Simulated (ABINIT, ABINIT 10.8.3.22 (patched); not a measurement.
## CsI (Fm-3m): making up for missing bands

Wanted: gap and time of CsI (Fm-3m) with truncated and completed band sums.

Method: LDA and many-body steps on it, plane waves, in ABINIT 10.8.3.22 (patched build).

## Step 1: The starting structure

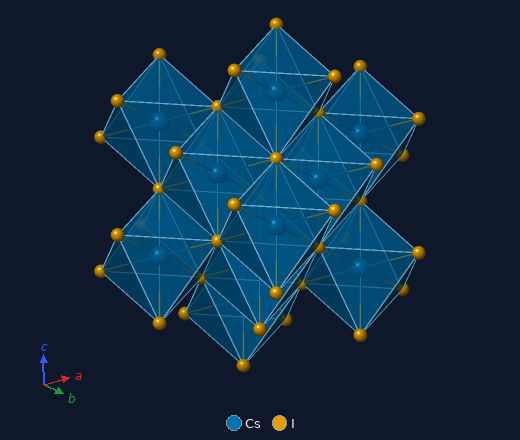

The cell as given, from a free direction (caesium blue, iodine orange). This picture shows the conventional cell, with its axes. Some periodic images of atoms are drawn too.

As a file:

```cif
data_structure
_symmetry_space_group_name_H-M 'Fm-3m'
_symmetry_Int_Tables_number 225
_cell_length_a 7.8102
_cell_length_b 7.8102
_cell_length_c 7.8102
_cell_angle_alpha 90.000
_cell_angle_beta 90.000
_cell_angle_gamma 90.000
_cell_volume 476.41
loop_
_atom_site_label
_atom_site_type_symbol
_atom_site_symmetry_multiplicity
_atom_site_Wyckoff_symbol
_atom_site_fract_x
_atom_site_fract_y
_atom_site_fract_z
_atom_site_occupancy
Cs1 Cs 4 a 0.00000 0.00000 0.00000 1
I1 I 4 b 0.50000 0.00000 0.00000 1
```

The cell and positions are those that the Materials Project relaxed with its own functionals (PBE, PBE+U or r2SCAN), kept fixed. This is not the form that CsI usually takes at ambient conditions. Spin-orbit coupling is left out unless a step names it.

## Step 2: Empty states on the mesh, 2×2×2 mesh, 105 bands

This step: ABINIT 10.8.3.22 (patched build); DFT, LDA, plane waves, norm-conserving pseudopotentials.

The sums over transitions need many empty states on a uniform mesh; this step solves for them.

The input, run.abi:

```
acell 3*1.0 Angstrom
rprim 
  -0.000000000000 3.905081252000 3.905081252000
  3.905081252000 0.000000000000 3.905081252000
  3.905081252000 3.905081252000 0.000000000000
ntypat 2
znucl 55 53
natom 2
typat 1 2
xred 
  0.000000000000 0.000000000000 0.000000000000
  0.500000000000 0.500000000000 0.500000000000
pp_dirpath "pseudos"
pseudos "Cs.upf, I.upf"
ecut 31
ngkpt 2 2 2
nshiftk 1
shiftk 0 0 0
kptopt 1
chksymbreak 0
iscf -2
irdden 1
istwfk *1
nband 105
nbdbuf 8
tolwfr 1e-09
nstep 60
prtvol 0
indata_prefix "in"
outdata_prefix "out"
tmpdata_prefix "tmp"
```

On the command line:

```sh
> abinit run.abi > log
```

Numbers of over 12 decimals in the logs are rounded to 6 here.

Output:

```text
.Version 10.8.3.22 of ABINIT. v10.8.2 released Aug 2026.

 Symmetries : space group Fm -3 m (#225); Bravais cF (face-center cubic)
[... echo of the input left out ...]
== DATASET  1 ==================================================================
-   mpi_nproc: 1, omp_nthreads: -1 (-1 if OMP is not activated)

--- !DatasetInfo
iteration_state: {dtset: 1, }
dimensions: {natom: 2, nkpt: 3, mband: 105, nsppol: 1, nspinor: 1, nspden: 1, mpw: 6710, }
cutoff_energies: {ecut:  31.0, pawecutdg:  -1.0, }
[...]
1.57640    1.57640    1.58442    1.60113    1.60113    1.60113    1.60364    1.60364
   1.61214    1.61214    1.61214    1.64741    1.64742    1.64791    1.64793    1.64793
   1.65045
 prteigrs : prtvol=0 or 1, do not print more k-points.

== END DATASET(S) ==============================================================
================================================================================

 -outvars: echo values of variables after computation  --------
            nband         105
             nkpt           3
          spgroup         225
 [... the other variables as echoed above ...]

 Calculation completed.
```

Elapsed: 58 s, on 1 MPI rank of Arm Neoverse V2, shared host; peak memory 0.11 GiB.

This step gave:

```yaml
gap: 3.537 eV
k_of_the_valence_top: 0, 0, 0
k_of_the_conduction_bottom: 0, 0, 0
least_direct_gap: 3.537 eV
k_points_computed: 3
lowest_point_of_the_top_converged_band_above_the_valence_top: 41.42 eV
```

On this mesh the gap is 3.537 eV.

The density comes from a self-consistent run that is not shown.

## Step 3: Screening, 2×2×2 mesh, 97 bands, screening to 122.5 eV

The RPA dielectric matrix is built and inverted for each q.

This step: RPA screening on LDA, plane waves, norm-conserving pseudopotentials.

run.abi: that of step 2 with these lines changed.

```diff
@@ -20,10 +20,11 @@
 chksymbreak 0
-iscf -2
-irdden 1
 istwfk *1
-nband 105
-nbdbuf 8
-tolwfr 1e-09
-nstep 60
-prtvol 0
+occopt 1
+irdwfk 1
+optdriver 3
+nband 97
+ecuteps 4.5
+inclvkb 2
+awtr 1
+symchi 1
 indata_prefix "in"
```

On the command line:

```sh
> abinit run.abi > log
```

Output:

```text
.Version 10.8.3.22 of ABINIT. v10.8.2 released Aug 2026.

 Symmetries : space group Fm -3 m (#225); Bravais cF (face-center cubic)
[... echo of the input left out ...]
== DATASET  1 ==================================================================
-   mpi_nproc: 1, omp_nthreads: -1 (-1 if OMP is not activated)

--- !DatasetInfo
iteration_state: {dtset: 1, }
dimensions: {natom: 2, nkpt: 3, mband: 97, nsppol: 1, nspinor: 1, nspden: 1, mpw: 6710, }
cutoff_energies: {ecut:  31.0, pawecutdg:  -1.0, }
electrons: {nelect:   1.60000000E+01, charge:   0.00000000E+00, occopt:   1.00000000E+00, tsmear:   1.00000000E-02, }

 SCREENING: Calculation of the susceptibility and dielectric matrices

 Based on a program developped by R.W. Godby, V. Olevano, G. Onida, and L. Reining.
 Incorporated in ABINIT by V. Olevano, G.-M. Rignanese, and M. Torrent.
.Using double precision arithmetic ; gwpc =  8

[... cell and pseudopotentials left out ...]
--------------------------------------------------------------------------------

 ==== K-mesh for the wavefunctions ====
 Number of points in the irreducible wedge :     3
[... list of points left out ...]
 Together with 48 symmetry operations and time-reversal symmetry
 yields     8 points in the full Brillouin Zone.

 ==== Q-mesh for the screening function ====
 Number of points in the irreducible wedge :     3
[... list of points left out ...]
 Together with 48 symmetry operations and time-reversal symmetry
 yields     8 points in the full Brillouin Zone.

 setmesh: FFT mesh size selected  =    36x   36x   36
          total number of points  =        46656

 vcoul_init : cutoff-mode = AUXILIARY_FUNCTION
 q-points for optical limit:   1
     1)      0.000010    0.000020    0.000030

- screening: taking advantage of time-reversal symmetry
- Maximum band index for partially occupied states nbvw = 8
- Remaining bands to be divided among processors   nbcw = 89
- Number of bands treated by each node ~89

 Number of electrons calculated from density =   16.0000; Expected =   16.0000
 average of density, n =  0.019907
 r_s =    2.2889
 omega_plasma =   13.6100 [eV]

 calculating chi0 at frequencies [eV] :
  1    0.000000E+00    0.000000E+00
  2    0.000000E+00    1.360997E+01

--------------------------------------------------------------------------------
  q-point number  1        q = ( 0.000000, 0.000000, 0.000000) [r.l.u.]
--------------------------------------------------------------------------------
[... chi0 elements left out ...]
 For q-point:  0.000010 0.000020 0.000030
  dielectric constant =   2.9492
  dielectric constant without local fields =   3.6072

  Average fulfillment of the sum rule on Im[epsilon] for q-point    1 :     83.32  [%]
[... wings left out ...]
  q-point number  2        q = ( 0.500000, 0.000000, 0.000000) [r.l.u.]
--------------------------------------------------------------------------------
[... chi0 elements left out ...]
  Average fulfillment of the sum rule on Im[epsilon] for q-point    2 :     92.37  [%]

 [... 1 further q-points ...]
```

Run time: 12 s. Hardware: 1 MPI rank; peak memory 0.35 GiB.

This step gave:

```yaml
eps_infinity_with_local_fields_on_this_mesh_along_the_program_s_q_direction: 2.949
the_same_without_local_fields: 3.607
plasma_frequency: 13.61 eV
plane_waves_in_the_screening_matrix: 339
```

Local fields lower ε∞ by 18 %. On a Γ-centred mesh this coarse the value itself is usually too large, while a short band sum pulls it down.

## Step 4: 97 bands

The self-energy is evaluated for the states that the input lists, and the levels follow from it, in one-shot runs by the linearised quasiparticle equation.

This step: G0W0 on LDA, plane waves, norm-conserving pseudopotentials.

run.abi: that of step 3 with these lines changed.

```diff
@@ -23,8 +23,15 @@
 irdwfk 1
-optdriver 3
+optdriver 4
 nband 97
+gwcalctyp 0
+ecutsigx 31
+symsigma 1
+nkptgw 1
+kptgw 
+  0.0000000000 0.0000000000 0.0000000000
+bdgw 
+  6 12
 ecuteps 4.5
-inclvkb 2
-awtr 1
-symchi 1
+irdscr 1
+ppmodel 1
 indata_prefix "in"
```

On the command line:

```sh
> abinit run.abi > log
```

Output:

```text
.Version 10.8.3.22 of ABINIT. v10.8.2 released Aug 2026.

 Symmetries : space group Fm -3 m (#225); Bravais cF (face-center cubic)
[... echo of the input left out ...]
== DATASET  1 ==================================================================
-   mpi_nproc: 1, omp_nthreads: -1 (-1 if OMP is not activated)

--- !DatasetInfo
iteration_state: {dtset: 1, }
dimensions: {natom: 2, nkpt: 3, mband: 97, nsppol: 1, nspinor: 1, nspden: 1, mpw: 6710, }
cutoff_energies: {ecut:  31.0, pawecutdg:  -1.0, }
electrons: {nelect:   1.60000000E+01, charge:   0.00000000E+00, occopt:   1.00000000E+00, tsmear:   1.00000000E-02, }

 SIGMA: Calculation of the GW corrections

 Based on a program developped by R.W. Godby, V. Olevano, G. Onida, and L. Reining.
 Incorporated in ABINIT by V. Olevano, G.-M. Rignanese, and M. Torrent.
.Using double precision arithmetic ; gwpc =  8

[... cell and pseudopotentials left out ...]
--------------------------------------------------------------------------------

 ==== K-mesh for the wavefunctions ====
 Number of points in the irreducible wedge :     3
[... list of points left out ...]
 Together with 48 symmetry operations and time-reversal symmetry
 yields     8 points in the full Brillouin Zone.

 ==== Q-mesh for screening function ====
 Number of points in the irreducible wedge :     3
[... list of points left out ...]
 Together with 48 symmetry operations and time-reversal symmetry
 yields     8 points in the full Brillouin Zone.

 vcoul_init : cutoff-mode = AUXILIARY_FUNCTION
 q-points for optical limit:   1
     1)      0.000010    0.000020    0.000030
 setmesh: FFT mesh size selected  =    54x   54x   54
          total number of points  =       157464

 Number of electrons calculated from density =   16.0000; Expected =   16.0000
 average of density, n =  0.019907
 r_s =    2.2889
 omega_plasma =   13.6100 [eV]

 === KS Band Gaps ===
  >>>> For spin  1
   Minimum direct gap =   3.5372 [eV], located at k-point      :   0.0000  0.0000  0.0000
   Fundamental gap    =   3.5372 [eV], Top of valence bands at :   0.0000  0.0000  0.0000
                                       Bottom of conduction at :   0.0000  0.0000  0.0000
 SIGMA fundamental parameters:
 PLASMON POLE MODEL  1
 number of plane-waves for SigmaX                 6615
 number of plane-waves for SigmaC and W            339
 number of plane-waves for wavefunctions          6615
 number of bands                                    97
 number of independent spin polarizations            1
 number of spinorial components                      1
 number of k-points in IBZ                           3
 number of q-points in IBZ                           3
 number of symmetry operations                      48
 number of k-points in BZ                            8
 number of q-points in BZ                            8
 number of frequencies for dSigma/dE                 9
 frequency step for dSigma/dE [eV]                0.25
 number of omega for Sigma on real axis              0
 max omega for Sigma on real axis  [eV]           0.00
 zcut for avoiding poles [eV]                     0.10

 EPSILON^-1 parameters (SCR file):
 dimension of the eps^-1 matrix on file            339
 dimension of the eps^-1 matrix used               339
 number of plane-waves for wavefunctions          6615
 number of bands                                    97
 number of q-points in IBZ                           3
 number of frequencies                               2
 number of real frequencies                          1
 number of imag frequencies                          1

 matrix elements of self-energy operator (all in [eV])

 Perturbative Calculation

--- !SelfEnergy_ee
iteration_state: {dtset: 1, }
kpoint     : [   0.000,    0.000,    0.000, ]
spin       : 1
KS_gap     :    3.537
QP_gap     :    5.552
Delta_QP_KS:    2.015
data: !SigmaeeData |
     Band     E0 <VxcDFT>   SigX SigC(E0)      Z dSigC/dE  Sig(E)    E-E0       E
        6  -0.479 -10.842 -13.610   1.564   0.803  -0.246 -11.808  -0.966  -1.445
        7  -0.479 -10.842 -13.610   1.564   0.803  -0.246 -11.808  -0.966  -1.445
        8  -0.479 -10.842 -13.610   1.564   0.803  -0.246 -11.808  -0.966  -1.445
        9   3.058  -6.103  -2.244  -2.627   0.851  -0.174  -5.054   1.049   4.107
       10   5.013  -6.962  -2.832  -2.681   0.844  -0.184  -5.738   1.223   6.237
       11   5.013  -6.962  -2.832  -2.681   0.844  -0.184  -5.738   1.223   6.237
       12   5.013  -6.962  -2.832  -2.681   0.844  -0.184  -5.738   1.223   6.237

== END DATASET(S) ==============================================================
================================================================================

 -outvars: echo values of variables after computation  --------
           etotal      0.0000000000E+00
            nband          97
             nkpt           3
          spgroup         225
 [... the other variables as echoed above ...]

 Calculation completed.
```

It took 12 s on 1 MPI rank; peak memory 0.36 GiB.

Numbers from this step:

```
G0W0 gap on the points computed              : 5.552 eV
starting gap on the mesh                     : 3.537 eV
k of the valence top                         : 0, 0, 0
k of the conduction bottom                   : 0, 0, 0
Z at the valence top                         : 0.803
Z at the conduction bottom                   : 0.851
least direct G0W0 gap on the computed points : 5.552 eV
```

The gap on the mesh goes from 3.54 eV to 5.55 eV, a correction of +2.01 eV.

## Step 5: Screening, 2×2×2 mesh, 16 bands, screening to 122.5 eV

This step: RPA screening on LDA, plane waves, norm-conserving pseudopotentials.

run.abi: that of step 4 with these lines changed.

```diff
@@ -23,15 +23,8 @@
 irdwfk 1
-optdriver 4
-nband 97
-gwcalctyp 0
-ecutsigx 31
-symsigma 1
-nkptgw 1
-kptgw 
-  0.0000000000 0.0000000000 0.0000000000
-bdgw 
-  6 12
+optdriver 3
+nband 16
 ecuteps 4.5
-irdscr 1
-ppmodel 1
+inclvkb 2
+awtr 1
+symchi 1
 indata_prefix "in"
```

On the command line:

```sh
> abinit run.abi > log
```

Output:

```text
.Version 10.8.3.22 of ABINIT. v10.8.2 released Aug 2026.

 Symmetries : space group Fm -3 m (#225); Bravais cF (face-center cubic)
[... echo of the input left out ...]
== DATASET  1 ==================================================================
-   mpi_nproc: 1, omp_nthreads: -1 (-1 if OMP is not activated)

--- !DatasetInfo
iteration_state: {dtset: 1, }
dimensions: {natom: 2, nkpt: 3, mband: 16, nsppol: 1, nspinor: 1, nspden: 1, mpw: 6710, }
cutoff_energies: {ecut:  31.0, pawecutdg:  -1.0, }
electrons: {nelect:   1.60000000E+01, charge:   0.00000000E+00, occopt:   1.00000000E+00, tsmear:   1.00000000E-02, }

 SCREENING: Calculation of the susceptibility and dielectric matrices

 Based on a program developped by R.W. Godby, V. Olevano, G. Onida, and L. Reining.
 Incorporated in ABINIT by V. Olevano, G.-M. Rignanese, and M. Torrent.
.Using double precision arithmetic ; gwpc =  8

[... cell and pseudopotentials left out ...]
--------------------------------------------------------------------------------

 ==== K-mesh for the wavefunctions ====
 Number of points in the irreducible wedge :     3
[... list of points left out ...]
 Together with 48 symmetry operations and time-reversal symmetry
 yields     8 points in the full Brillouin Zone.

 ==== Q-mesh for the screening function ====
 Number of points in the irreducible wedge :     3
[... list of points left out ...]
 Together with 48 symmetry operations and time-reversal symmetry
 yields     8 points in the full Brillouin Zone.

 setmesh: FFT mesh size selected  =    36x   36x   36
          total number of points  =        46656

 vcoul_init : cutoff-mode = AUXILIARY_FUNCTION
 q-points for optical limit:   1
     1)      0.000010    0.000020    0.000030

- screening: taking advantage of time-reversal symmetry
- Maximum band index for partially occupied states nbvw = 8
- Remaining bands to be divided among processors   nbcw = 8
- Number of bands treated by each node ~8

 Number of electrons calculated from density =   16.0000; Expected =   16.0000
 average of density, n =  0.019907
 r_s =    2.2889
 omega_plasma =   13.6100 [eV]

 calculating chi0 at frequencies [eV] :
  1    0.000000E+00    0.000000E+00
  2    0.000000E+00    1.360997E+01

--------------------------------------------------------------------------------
  q-point number  1        q = ( 0.000000, 0.000000, 0.000000) [r.l.u.]
--------------------------------------------------------------------------------
[... chi0 elements left out ...]
 For q-point:  0.000010 0.000020 0.000030
  dielectric constant =   2.8863
  dielectric constant without local fields =   3.2899

  Average fulfillment of the sum rule on Im[epsilon] for q-point    1 :     18.24  [%]
[... wings left out ...]
  q-point number  2        q = ( 0.500000, 0.000000, 0.000000) [r.l.u.]
--------------------------------------------------------------------------------
[... chi0 elements left out ...]
  Average fulfillment of the sum rule on Im[epsilon] for q-point    2 :     36.09  [%]

 [... 1 further q-points ...]
```

Elapsed: 3 s, on 1 MPI rank; peak memory 0.17 GiB.

This step gave:

```yaml
eps_infinity_with_local_fields_on_this_mesh_along_the_program_s_q_direction: 2.886
the_same_without_local_fields: 3.290
plasma_frequency: 13.61 eV
plane_waves_in_the_screening_matrix: 339
```

(Part 1 of 2 ends here.)

[Paths, hosts, dates, memory and timing lines, banners, echoed tables and standing remarks are left out of the program output.]

[Logs are printed without paths, hosts, clocks, repeated set-up lines and the standing remarks that a program may print on its own settings, such as how far it seeks lower states.]

[Runs of the session that timed out or met a known fault of the program may be left out.]

[Hosts, paths, dates, database ids (printed as entryN), source tags and the programs' standing remarks are cut or masked in the printed files.]

[G0W0 gaps are taken among the corrected bands and points alone; a level outside them can change the order at an edge.]

[Where the unnamed code stands beside ABINIT at settings called matched, ABINIT's density can come from a denser mesh and the files from another edition; pairs whose starting gaps differed by over 0.03 eV were left out, so agreement reads better than it is.]
